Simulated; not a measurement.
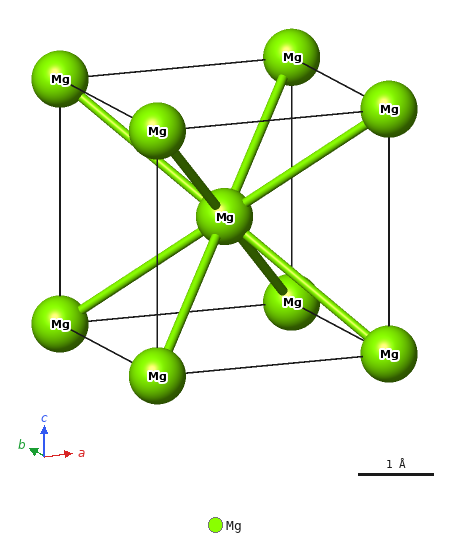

*The input geometry (ball-and-stick view of the cell 2 times as large as that of the calculation, set on its symmetry axes, seen slightly off an axis).*

**Run report: Mg, elastic-constant calculation**

- system: Mg (Im-3m, 1 atom in the cell)
- method: DFT, PBEsol, PAW with the program's default frozen-core files, scalar-relativistic; elastic constants from stresses of strained cells, no spin polarisation

The structure derives from an entry of the Crystallography Open Database. It belongs to a series of runs on one base structure; here: under 7 GPa.

Input:
```yaml
crystal:
  lattice:
    - [-1.6949884191, 1.6949884191, 1.6949884191]
    - [1.6949884191, -1.6949884191, 1.6949884191]
    - [1.6949884191, 1.6949884191, -1.6949884191]
  atoms:
    - { symbol: Mg, position: [0.0, 0.0, 0.0] }
kpoints:
  mp_grid: { grid: [26, 26, 26] }
scf:
  occupations: { method: fermi_dirac, width: 0.05 }
hamiltonian:
  xc: pbesol
  pseudopotentials: { kind: paw }
elastic:
  mode: relaxed_ion
  stencil: two_point
  amplitude: 0.005
```

Command:
```bash
dft run input.yaml --threads 1 --pin off --max-ram 3072MiB --backend cpu --events-out ev --progress --plain --runs-dir out
```

What the program printed:
```
Engine: dft, x86_64-unknown-linux-gnu
Pseudopotentials: kind: paw
Pseudopotential: Mg, paw, valence charge 10, recommended cutoff 420 eV (normal), Mg.paw
Functional definition: PBEsol
  exchange = pbesol_x
  correlation = pbesol_c
Crystal: 1 atoms, lattice volume = 19.479 Å³
Basis set: ecut = 420 eV, 381 PW (Γ), exchange–correlation on 40×40×40 points (8 copies of the dense FFT grid, shifted against one another)
Bands: 9, of which v1, the nominal top of the filled ones, is band 5 counted from 1 (4 counted from 0)
Symmetry: 48 space group operations
Space group: Im-3m (ITA 229), of the structure as read, at distance tolerance 2.7e-5 Å
k-points: 511 of 17576
Non-local potential: Mg, projectors of the file, l = 0: 3, l = 1: 2, l = 2: 1
PAW form: soft (Blöchl's): semilocal exchange-correlation on the pseudo side does not see the compensation charge
PAW frozen core: Mg, regenerated for the run's functional, and the local potential with it (the file was generated under x = pbe(κ = 0.804, μ = 0.2195149727645171), c = pbe(β = 0.06672455060314922))
PAW one-centre angular grid: Mg, 110 points (default); XC on 64 Gauss nodes
Initial density: superposition of atomic densities (neutral atoms: chi_scale 0, normalization atom), corrected by the library's trained network
Initial wavefunctions: pseudopotential atomic-orbital guess
Functional: x = pbesol(κ = 0.804, μ = 0.12345679012345678), c = pbesol(β = 0.046)
SCF iter   1: F=—  HF=-1911.967161 eV  |F-HF|=—  |Δ(HF+E_count)|=         —  Δρ=2.26e-3  dr2=3.92e-4  ethr=1.77e-3  ⟨swp⟩=5.8  Hψ=32878  notcnv=0
preconditioner: auto → none  [metal: Δε(μ)=0.011 eV  Ē_g=11.114 eV  σ=0.050 eV  W_gap=0.05  n_scr=0 (ndim 8)  ℏωp=11.9 eV  f_vac=0.000  D(μ)=0.39/eV (n_scr^D=0)]
SCF iter   2: F=—  HF=-1911.966559 eV  |F-HF|=—  |Δ(HF+E_count)|=   6.02e-4  Δρ=6.74e-4  dr2=3.34e-5  ethr=3.92e-6  ⟨swp⟩=2.4  Hψ=11341  notcnv=0
SCF iter   3: F=—  HF=-1911.966516 eV  |F-HF|=—  |Δ(HF+E_count)|=   4.30e-5  Δρ=1.14e-4  dr2=9.21e-7  ethr=3.34e-7  ⟨swp⟩=2.0  Hψ=7144  notcnv=0  defer=2
SCF iter   4: F=—  HF=-1911.966515 eV  |F-HF|=—  |Δ(HF+E_count)|=   1.58e-7  Δρ=5.03e-5  dr2=1.54e-7  ethr=9.21e-9  ⟨swp⟩=2.0  Hψ=7105  notcnv=0  defer=2
SCF iter   5: F=—  HF=-1911.966515 eV  |F-HF|=—  |Δ(HF+E_count)|=   2.03e-7  Δρ=2.01e-5  dr2=2.39e-8  ethr=1.54e-9  ⟨swp⟩=2.0  Hψ=6633  notcnv=0  defer=2
SCF iter   6: F=—  HF=-1911.966515 eV  |F-HF|=—  |Δ(HF+E_count)|=   3.64e-8  Δρ=2.81e-6  dr2=4.45e-10  ethr=2.39e-10  ⟨swp⟩=2.0  Hψ=7138  notcnv=0  defer=2
SCF iter   7: F=—  HF=-1911.966515 eV  |F-HF|=—  |Δ(HF+E_count)|=  7.04e-10  Δρ=2.34e-7  dr2=3.05e-12  ethr=4.45e-12  ⟨swp⟩=2.0  Hψ=7187  notcnv=0  defer=2
SCF iter   8: F=-1911.966515 eV  HF=-1911.966515 eV  |F-HF|=0.00e0  |Δ(HF+E_count)|=  5.00e-12  Δρ=9.55e-9  dr2=4.70e-15  ethr=1.00e-12  ⟨swp⟩=3.0  Hψ=18984  notcnv=0
SCF 1 converged in 8 iterations: F = -1911.966515 eV  dr2 = 4.70e-15
  greatest PAW one-centre occupation: 1.000 electrons in one spin orbital (limit 2), on the Mg atom at site 0 (counted from 0), in its partial waves of l = 0
Crystal: 1 atoms, lattice volume = 19.381 Å³
Basis set: ecut = 420 eV, 373 PW (Γ), exchange–correlation on 40×40×40 points (8 copies of the dense FFT grid, shifted against one another)
Symmetry: 16 space group operations
k-points: 1330 of 17576
Initial density: handed on by an earlier stage of this run
Initial wavefunctions: those handed on with the density
iter 1 solved again at ethr=4.40e-8 eV; its pass at ethr=3.10e-3 eV (dr2=4.40e-6 eV) is discarded
SCF iter   1: F=—  HF=-1911.962194 eV  |F-HF|=—  |Δ(HF+E_count)|=         —  Δρ=7.27e-5  dr2=9.98e-7  ethr=4.40e-8  ⟨swp⟩=3.0  Hψ=115406  notcnv=0  defer=15
preconditioner: auto → none  [metal: Δε(μ)=0.008 eV  Ē_g=11.149 eV  σ=0.050 eV  W_gap=0.04  n_scr=0 (ndim 8)  ℏωp=11.9 eV  f_vac=0.000  D(μ)=0.39/eV (n_scr^D=0)]
SCF iter   2: F=—  HF=-1911.962189 eV  |F-HF|=—  |Δ(HF+E_count)|=   5.29e-6  Δρ=3.41e-5  dr2=2.13e-7  ethr=9.98e-9  ⟨swp⟩=1.0  Hψ=11984  notcnv=0  defer=15
SCF iter   3: F=—  HF=-1911.962188 eV  |F-HF|=—  |Δ(HF+E_count)|=   1.79e-7  Δρ=1.18e-6  dr2=1.00e-10  ethr=2.13e-9  ⟨swp⟩=2.0  Hψ=16780  notcnv=0  defer=15
SCF iter   4: F=—  HF=-1911.962188 eV  |F-HF|=—  |Δ(HF+E_count)|=  1.76e-10  Δρ=3.61e-7  dr2=1.32e-11  ethr=1.00e-12  ⟨swp⟩=2.0  Hψ=18507  notcnv=0  defer=15
SCF iter   5: F=-1911.962188 eV  HF=-1911.962188 eV  |F-HF|=4.55e-13  |Δ(HF+E_count)|=  2.05e-12  Δρ=2.49e-8  dr2=6.64e-14  ethr=1.00e-12  ⟨swp⟩=3.8  Hψ=50049  notcnv=0
SCF 2 converged in 5 iterations: F = -1911.962188 eV  dr2 = 6.64e-14
Crystal: 1 atoms, lattice volume = 19.576 Å³
iter 1 solved again at ethr=1.69e-11 eV; its pass at ethr=3.10e-3 eV (dr2=1.69e-9 eV) is discarded
SCF iter   1: F=—  HF=-1911.970666 eV  |F-HF|=—  |Δ(HF+E_count)|=         —  Δρ=1.95e-5  dr2=1.78e-9  ethr=1.69e-11  ⟨swp⟩=3.1  Hψ=115199  notcnv=0  defer=18
preconditioner: auto → none  [metal: Δε(μ)=0.002 eV  Ē_g=11.079 eV  σ=0.050 eV  W_gap=0.01  n_scr=0 (ndim 8)  ℏωp=11.9 eV  f_vac=0.000  D(μ)=0.39/eV (n_scr^D=0)]
SCF iter   2: F=—  HF=-1911.970662 eV  |F-HF|=—  |Δ(HF+E_count)|=   4.44e-6  Δρ=9.75e-6  dr2=4.47e-10  ethr=1.69e-11  ⟨swp⟩=2.0  Hψ=17398  notcnv=0  defer=18
SCF iter   3: F=—  HF=-1911.970661 eV  |F-HF|=—  |Δ(HF+E_count)|=   5.25e-8  Δρ=2.53e-7  dr2=4.47e-12  ethr=4.47e-12  ⟨swp⟩=1.1  Hψ=13026  notcnv=0  defer=18
SCF iter   4: F=—  HF=-1911.970661 eV  |F-HF|=—  |Δ(HF+E_count)|=  7.28e-12  Δρ=5.09e-8  dr2=1.49e-13  ethr=4.47e-14 (applied; sched 1.00e-12)  ⟨swp⟩=2.0  Hψ=18575  notcnv=0  defer=20
SCF iter   5: F=-1911.970661 eV  HF=-1911.970661 eV  |F-HF|=6.82e-13  |Δ(HF+E_count)|=  2.27e-13  Δρ=1.54e-8  dr2=1.18e-14  ethr=1.00e-12  ⟨swp⟩=4.0  Hψ=35554  notcnv=0
SCF 3 converged in 5 iterations: F = -1911.970661 eV  dr2 = 1.18e-14
Basis set: ecut = 420 eV, 379 PW (Γ), exchange–correlation on 40×40×40 points (8 copies of the dense FFT grid, shifted against one another)
Symmetry: 8 space group operations
k-points: 2471 of 17576
iter 1 solved again at ethr=2.75e-9 eV; its pass at ethr=3.10e-3 eV (dr2=2.75e-7 eV) is discarded
SCF iter   1: F=—  HF=-1911.966436 eV  |F-HF|=—  |Δ(HF+E_count)|=         —  Δρ=3.97e-5  dr2=2.87e-7  ethr=2.75e-9  ⟨swp⟩=3.0  Hψ=219203  notcnv=0  defer=31
preconditioner: auto → none  [metal: Δε(μ)=0.003 eV  Ē_g=11.114 eV  σ=0.050 eV  W_gap=0.01  n_scr=0 (ndim 8)  ℏωp=11.9 eV  f_vac=0.000  D(μ)=0.39/eV (n_scr^D=0)]
SCF iter   2: F=—  HF=-1911.966431 eV  |F-HF|=—  |Δ(HF+E_count)|=   4.61e-6  Δρ=1.88e-5  dr2=5.99e-8  ethr=2.75e-9  ⟨swp⟩=1.0  Hψ=22207  notcnv=0  defer=31
SCF iter   3: F=—  HF=-1911.966431 eV  |F-HF|=—  |Δ(HF+E_count)|=  7.91e-10  Δρ=7.37e-7  dr2=2.25e-11  ethr=5.99e-10  ⟨swp⟩=1.0  Hψ=22207  notcnv=0  defer=31
SCF iter   4: F=—  HF=-1911.966431 eV  |F-HF|=—  |Δ(HF+E_count)|=  1.07e-10  Δρ=1.46e-7  dr2=1.07e-12  ethr=2.25e-13 (applied; sched 1.00e-12)  ⟨swp⟩=2.0  Hψ=34783  notcnv=0  defer=32
SCF iter   5: F=-1911.966431 eV  HF=-1911.966431 eV  |F-HF|=9.09e-13  |Δ(HF+E_count)|=  2.27e-13  Δρ=2.67e-8  dr2=3.37e-14  ethr=1.00e-12  ⟨swp⟩=4.9  Hψ=74060  notcnv=0
SCF 4 converged in 5 iterations: F = -1911.966431 eV  dr2 = 3.37e-14
iter 1 solved again at ethr=2.26e-11 eV; its pass at ethr=3.10e-3 eV (dr2=2.26e-9 eV) is discarded
SCF iter   1: F=—  HF=-1911.966436 eV  |F-HF|=—  |Δ(HF+E_count)|=         —  Δρ=1.01e-5  dr2=2.27e-9  ethr=2.26e-11  ⟨swp⟩=2.2  Hψ=207048  notcnv=0  defer=18
SCF iter   2: F=—  HF=-1911.966431 eV  |F-HF|=—  |Δ(HF+E_count)|=   4.63e-6  Δρ=5.00e-6  dr2=4.86e-10  ethr=2.26e-11  ⟨swp⟩=2.0  Hψ=32344  notcnv=0  defer=18
SCF iter   3: F=—  HF=-1911.966431 eV  |F-HF|=—  |Δ(HF+E_count)|=   1.28e-8  Δρ=2.63e-7  dr2=2.19e-12  ethr=4.86e-12  ⟨swp⟩=1.0  Hψ=22207  notcnv=0  defer=18
SCF iter   4: F=—  HF=-1911.966431 eV  |F-HF|=—  |Δ(HF+E_count)|=  2.09e-11  Δρ=1.06e-7  dr2=1.33e-13  ethr=1.00e-12  ⟨swp⟩=4.9  Hψ=76428  notcnv=0
SCF iter   5: F=-1911.966431 eV  HF=-1911.966431 eV  |F-HF|=6.82e-13  |Δ(HF+E_count)|=  5.23e-12  Δρ=2.80e-8  dr2=7.21e-15  ethr=1.00e-12  ⟨swp⟩=3.9  Hψ=60536  notcnv=0
SCF 5 converged in 5 iterations: F = -1911.966431 eV  dr2 = 7.21e-15
SCF converged after 8 iterations
Free energy (F): -1911.966515 eV
Harris-Foulkes:  -1911.966515 eV  (|F-HF|=0.00e0)
Internal energy: -1911.963332 eV  (E = F + TS)
E sigma→0 (E₀):  -1911.964924 eV
Entropy (-TS):   -0.003183 eV (-3.183 meV/atom)
Fermi energy:    7.101807 eV
--- Per-component energies (eV) ---
  E_band       = -340.783202
  E_kinetic    = 76.032047
  E_local      = -1553.871907  (includes V_loc(G=0)·N_el)
  E_nonlocal   = 96.400038
  E_hartree    = 552.034405
  E_xc         = -28.825369
  E_vxc        = -37.393117  (∫ρ·V_xc dr)
  E_paw        = -280.870617  (= ΣΔE_a)
  E_vpaw       = -26.019074  (= ΣTr[D̂ρ^β])
  E_aug_tail   = -0.000003  (compensation charges beyond the density's cutoff)
  E_ewald      = -772.920790
  E_core_change = 0.058862  (= ΣΔE_core)
  E_smearing   = -0.003183  (= −TS)
  E_closure    = -0.000000  (closes the sum)
  Σ components = -1911.966515   (vs F -1911.966515, Δ=0.00e0)
--- Forces (eV/Å), atoms counted from 1 ---
  atom   1  Mg     0.00000000    -0.00000000     0.00000000
  max |Σ_I F_I| component: 1.44e-32 eV/Å
--- Stress (GPa, compression-positive) ---
        6.968505      -0.000000      -0.000000
       -0.000000       6.968505      -0.000000
        0.000000      -0.000000       6.968505
  P = ⅓ Tr σ = 6.9685 GPa (69.685 kbar)
--- Band table (eV; the first three rows and the last of 511) ---
  k-point 0: bands = ["-68.4056", "-35.3157", "-35.3157", "-35.3157", "-0.6100", "21.2371", "21.2371", "21.2371", "23.4405"]
  k-point 1: bands = ["-68.4055", "-35.3167", "-35.3160", "-35.3157", "-0.5710", "20.7923", "21.0097", "21.0923", "22.8899"]
  k-point 2: bands = ["-68.4052", "-35.3194", "-35.3170", "-35.3157", "-0.4539", "19.6283", "20.4815", "20.7384", "22.3323"]
  k-point 510: bands = ["-68.3927", "-35.3618", "-35.3618", "-35.3618", "11.1207", "11.1207", "11.4386", "11.4386", "11.4386"]
--- Elastic constants: 2 strain directions × 2 members + reference (group order 48) ---
  dense FFT box of the reference and of every strained cell: 20×20×20
  strains applied: 11, 23; error gains: componentwise 1.00 (the most a stress slope's error grows in a printed constant), spectral 1.73 (1 for all six strains in a standard setting)
  C = ∂σ_k/∂η_j (tension-positive GPa; Voigt order 11 22 33 23 13 12):
        59.521     63.352     63.352     -0.000      0.000      0.000
        63.352     59.521     63.352     -0.000      0.000     -0.000
        63.352     63.352     59.521      0.000     -0.000      0.000
         0.000      0.000     -0.000     51.769      0.000      0.000
         0.000      0.000      0.000     -0.000     51.769      0.000
         0.000     -0.000      0.000     -0.000     -0.000     51.769
  reference stress σ⁰ (GPa):     -6.969     -6.969     -6.969      0.000     -0.000      0.000
  C* (energy form; C + prestress term) asymmetry max|C*_kj − C*_jk| = 2.132e-14 GPa — a small one proves nothing (zero by symmetry where the batch's group is 432, −43m or m−3m); a large one is finite-difference/SCF noise where every solve meets its electron count
  moduli (Voigt/Reuss/Hill, GPa): K = 62.08/62.08/62.08   G = 30.30/-5.07/12.61   E = 35.44   ν = 0.405
  mechanically stable: NO (min eigenvalue of sym C = -3.83 GPa)
  strain η (Voigt 11):  stress-route row diagonal C_11 = 59.52 GPa, energy-path curvature d²(F+E_count+ΔE)/dδ²/Ω₀ = 59.38 GPa
         δ    σ_11 (GPa)             F (eV)   n_scf  n_hpsi   n_pw
    -5.000e-3      -7.2692       -1911.9621884       5  231302    394   relax 0 steps, max|allowed force component| 0.00e0 eV/Å
     5.000e-3      -6.6740       -1911.9706615       5  218312    398   relax 0 steps, max|allowed force component| 0.00e0 eV/Å
  strain η (Voigt 23):  stress-route row diagonal C_44 = 51.77 GPa, energy-path curvature d²(F+E_count+ΔE)/dδ²/Ω₀ = 55.29 GPa
         δ    σ_23 (GPa)             F (eV)   n_scf  n_hpsi   n_pw
    -5.000e-3      -0.2588       -1911.9664312       5  406952    394   relax 0 steps, max|allowed force component| 0.00e0 eV/Å
     5.000e-3       0.2588       -1911.9664312       5  433049    394   relax 0 steps, max|allowed force component| 0.00e0 eV/Å
```

File elastic.tsv:
```
# convention: tension-positive GPa; Voigt order 11 22 33 23 13 12; engineering shear strains; stresses and constants hold the Pulay correction, whose part of sigma0, of c and of each member's stress the lines and columns named pulay_correction_..._gpa give (of
# sigma0_gpa = -6.9685045895e0 -6.9685045895e0 -6.9685045895e0 9.7276669688e-16 -4.6322223661e-17 8.3380002590e-16
# pulay_correction_sigma0_gpa = -3.9935478089e-3 -3.9935478089e-3 -3.9935478089e-3 2.8272841590e-20 2.8272841590e-21 1.0602315596e-20
# c_energy_asymmetry_gpa = 2.1316282073e-14
# group_order = 48
# error_gain_componentwise = 1.0000000000e0	error_gain_spectral = 1.7320508076e0
# k_voigt_gpa = 6.2075207173e1	k_reuss_gpa = 6.2075207173e1	k_hill_gpa = 6.2075207173e1
# g_voigt_gpa = 3.0295314521e1	g_reuss_gpa = -5.0700952490e0	g_hill_gpa = 1.2612609636e1
# youngs_gpa = 3.5437718211e1	poisson = 4.0485273207e-1
# min_eigenvalue_gpa = -3.8309614840e0	stable = false
# k	c_k1_gpa	c_k2_gpa	c_k3_gpa	c_k4_gpa	c_k5_gpa	c_k6_gpa	c_energy_k1_gpa	c_energy_k2_gpa	c_energy_k3_gpa	c_energy_k4_gpa	c_energy_k5_gpa	c_energy_k6_gpa	pulay_correction_c_k1_gpa	pulay_correction_c_k2_gpa	pulay_correction_c_k3_gpa	pulay_correction_c_k4_gpa	pu
```

Key numbers:

```csv
quantity,value
outcome,converged
space group (tolerance 0.01 Å),Im-3m (229)
electrons treated,10
free energy,−1911.9665 eV
Fermi energy,7.102 eV
pressure,6.97 GPa
largest force (length of the vector),under 0.001 eV/Å
hardware,"1 thread of Intel Xeon (Sapphire Rapids), 64 GiB of memory available, shared host"
wall time,62 s
peak memory,0.77 GiB
```

Remarks:

The cell is under a pressure of 7.0 GPa at this level, so it is not at its equilibrium volume.
